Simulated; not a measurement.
# AlClH3NZn: trial inputs and their diagnosis

Aim: try 3 inputs for AlClH3NZn as typed, read how each ends, and find what has to change.

The runs use an electronic-structure code, Gaussian basis; the settings change from run to run.

**1. The geometry**

An earlier PBE0-D4 in a triple-zeta def2 set relaxation fixed the geometry.

SMILES `[NH2][Zn][AlH][Cl]`, 7 atoms, charge 0, spin multiplicity 1.

Atoms are counted from 1 here; the program's logs count them from 0.

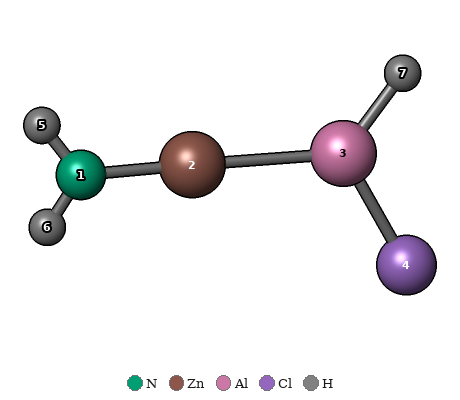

The geometry (nitrogen teal, zinc brown, aluminium pink, chlorine purple, hydrogen grey); atoms are numbered from 1 in the order of the file.

As a file:

```xyz
7

N    -0.0012    2.0152   -0.9136
Zn    0.0805    0.3741   -0.1285
Al    0.1230   -1.7986    1.0000
Cl   -1.5244   -3.0842    0.6652
H     0.7869    2.6393   -0.9807
H    -0.6930    2.2660   -1.6019
H     1.2282   -2.4118    1.9596
```

**2. Attempt 1**

File in.yaml:

```yaml
crystal:
  periodic: [false, false, false]
  atoms:
    - {symbol: N, position_ang: [-0.002666, 4.433387, -2.009873]}
    - {symbol: Zn, position_ang: [0.177113, 0.823014, -0.282737]}
    - {symbol: Al, position_ang: [0.270625, -3.956950, 2.199981]}
    - {symbol: Cl, position_ang: [-3.353582, -6.785246, 1.463378]}
    - {symbol: H, position_ang: [1.731236, 5.806471, -2.157573]}
    - {symbol: H, position_ang: [-1.524675, 4.985258, -3.524230]}
    - {symbol: H, position_ang: [2.701949, -5.305912, 4.311032]}
basis:
  gaussian: {orbitals: 6-31G}
hamiltonian: {xc: {name: SVWN5}}
```

The run is started by

```bash
> dft run in.yaml --threads 2 --pin off --events-out ev --progress --plain --max-ram 4352MiB
```

The log of the run:

```text
Functional definition: SVWN5
  name "SVWN5"
  cite "Dirac, Proc. Camb. Phil. Soc. 26, 376 (1930) doi:10.1017/S0305004100016108"
  cite "Slater, Phys. Rev. 81, 385 (1951) doi:10.1103/PhysRev.81.385"
  cite "Vosko, Wilk & Nusair, Can. J. Phys. 58, 1200 (1980) doi:10.1139/p80-159"
  exchange = slater_x
  correlation = vwn5_c
795 factors; integrals over basis functions are off by at most 7.8e-4 eV
mean field evaluation 1: about -68844.3098 eV, gradient 1.0e2 eV
mean field evaluation 2: about -68387.2756 eV, gradient 1.5e2 eV
mean field evaluation 4: about -67198.8118 eV, gradient 3.1e2 eV
mean field evaluation 8: about -68887.2892 eV, gradient 1.1e1 eV
mean field evaluation 16: about -68888.7275 eV, gradient 4.3e-2 eV
mean field evaluation 32: about -68888.4738 eV, gradient 6.6e0 eV
mean field evaluation 64: about -68887.4358 eV, gradient 1.2e1 eV
mean field evaluation 96: about -68882.3463 eV, gradient 2.9e1 eV
mean field evaluation 128: about -68880.2444 eV, gradient 3.4e1 eV
mean field evaluation 160: about -68888.7063 eV, gradient 1.2e-5 eV
mean field -68888.72777081 eV, -2531.6140511205 hartree, gradient 2.0e-6 eV, S^2 0.000000; 5 other end points of the search recorded, 0 dependent functions left out
reference -68888.72783213 eV, -2531.6140533740 hartree; 35, 35 occupied and 35, 35 virtual orbitals, 795 factors
Total energy: -68888.72783213 eV, -2531.6140533740 hartree
```

Wall time 3.8 s (2 threads of Arm Neoverse V2, shared host).

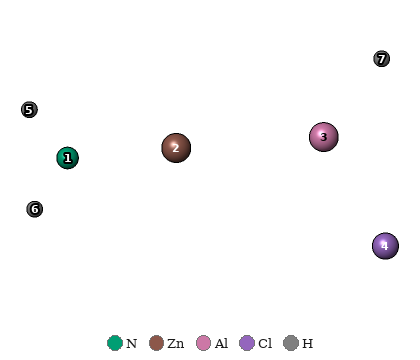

The geometry of this input.

Diagnosis: It ended without an error, which proves nothing about the input. The geometry is stretched to more than twice its size. The shortest distance is 2.22 Å (N1–H5), against 1.01 Å in the relaxed molecule. Its energy is no property of the relaxed molecule. Fix: use the relaxed coordinates.

**3. Attempt 2**

File in.yaml:

```yaml
crystal:
  periodic: [false, false, false]
  atoms:
    - {symbol: N, position_ang: [-0.002290, 3.808132, -1.726414]}
    - {symbol: Zn, position_ang: [0.152134, 0.706942, -0.242862]}
    - {symbol: Al, position_ang: [0.232458, -3.398888, 1.889711]}
    - {symbol: Cl, position_ang: [-2.880616, -5.828301, 1.256993]}
    - {symbol: H, position_ang: [1.487074, 4.987565, -1.853284]}
    - {symbol: H, position_ang: [-1.309645, 4.282171, -3.027196]}
    - {symbol: H, position_ang: [2.320884, -4.557602, 3.703033]}
basis:
  gaussian: {orbitals: "6-31G*"}
total_charge: -1
magnetization: {spin_polarized: true, initial_magnetization: 1}
hamiltonian: {xc: {name: r2SCAN50}, dispersion: d3bj}
accuracy: high
output: {forces: true}
```

Launched as before.

The log of the run:

```text
Warning: the engine holds no damping parameters fitted to this dispersion correction and functional, so the run takes those fitted to r2scan50 beside the three-body term, which d3bj leaves out (hamiltonian.dispersion, under Limitations)
Functional definition: r2SCAN50
  name "r2SCAN50"
  cite "Bursch, Neugebauer, Ehlert & Grimme, J. Chem. Phys. 156, 134105 (2022) doi:10.1063/5.0086040"
  cite "Furness, Kaplan, Ning, Perdew & Sun, J. Phys. Chem. Lett. 11, 8208 (2020) doi:10.1021/acs.jpclett.0c02405"
  cite "Furness, Kaplan, Ning, Perdew & Sun, J. Phys. Chem. Lett. 11, 9248 (2020) doi:10.1021/acs.jpclett.0c03077"
  parent r2scan
  parameter a = 0.5
  parameter k0 = 0.174
  parameter k1 = 0.065
  parameter a1 = 4.9479
  exchange = (1 - a)*r2scan_x(k0 = k0, k1 = k1, a1 = a1) + a*exact_x
  correlation = r2scan_c
1653 factors; integrals over basis functions are off by at most 1.1e-7 eV
mean field evaluation 1: about -69046.9965 eV, gradient 1.8e1 eV
mean field evaluation 2: about -68871.8681 eV, gradient 9.8e1 eV
mean field evaluation 4: about -69049.9605 eV, gradient 5.2e0 eV
mean field evaluation 8: about -69050.0713 eV, gradient 5.8e-1 eV
mean field evaluation 16: about -69052.2042 eV, gradient 8.5e-1 eV
mean field evaluation 32: about -69050.3991 eV, gradient 1.5e1 eV
mean field evaluation 64: about -69052.2375 eV, gradient 1.2e-5 eV
mean field evaluation 96: about -69052.2227 eV, gradient 5.1e-3 eV
mean field evaluation 128: about -69052.2227 eV, gradient 7.1e-8 eV
mean field evaluation 160: about -69052.0906 eV, gradient 9.2e-1 eV
mean field evaluation 192: about -69051.4885 eV, gradient 1.7e-1 eV
Error: SIGTERM received: run cancelled behind 198 evaluations of the mean field
```

Wall time 92 s (2 threads of Arm Neoverse V2, shared host).

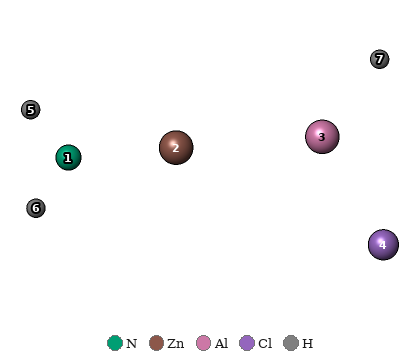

The geometry of this input.

What is wrong: Time ran out. The coordinates are in bohr but typed as ångström. The shortest distance is 1.90 Å (N1–H5), against 1.01 Å in the relaxed molecule. It also asks for charge -1 and multiplicity 2, another species or state than the molecule above. To mend it, take the coordinates from the file in ångström, and set charge and spin to those of the species named.

**4. Attempt 3**

File in.yaml:

```yaml
crystal:
  periodic: [false, false, false]
  atoms:
    - {symbol: N, position_ang: [-0.007101, 2.034346, -1.011647]}
    - {symbol: Zn, position_ang: [-0.086843, 0.315421, -0.107754]}
    - {symbol: Al, position_ang: [0.160606, -1.725148, 0.944437]}
    - {symbol: Cl, position_ang: [-1.551618, -3.127811, 0.570939]}
    - {symbol: H, position_ang: [0.769982, 2.716670, -1.016878]}
    - {symbol: H, position_ang: [-0.671893, 2.225532, -1.566515]}
    - {symbol: H, position_ang: [1.202656, -2.445330, 1.946352]}
basis:
  gaussian: {orbitals: "6-31G*"}
magnetization: {spin_polarized: true, initial_magnetization: 3}
hamiltonian: {xc: {name: RPBE}}
scf: {lower_state_search: full}
output: {forces: true}
```

The command is unchanged.

The log of the run:

```text
Error: a molecule whose nuclei and cores have a total charge of 70 cannot have a net charge of 0 together with 3 unpaired electrons
```

It took 0.05 s on 2 threads of Arm Neoverse V2, shared host.

**Diagnosis.** Refused before any calculation. The number of unpaired electrons doesn't fit the electron count. Its coordinates are also moved off the relaxed structure. Cure: make charge and initial_magnetization agree: an even electron count takes an even number of unpaired electrons.

**5. Summary**

```tsv
attempt	level	ended	cause	time
1	SVWN5/6-31G	converged	the geometry is stretched to more than twice its size	3.8 s
2	r2SCAN50/6-31G*	timeout	the coordinates are in bohr but typed as ångström	92 s
3	RPBE/6-31G*	refused	the number of unpaired electrons doesn't fit the electron count	0.05 s
```

1 converged, 1 timeout, 1 refused. A refusal costs next to no computing time. The dangerous case is the input that converges on a wrong geometry, charge, spin, basis or grid: often only a look at the input shows it.
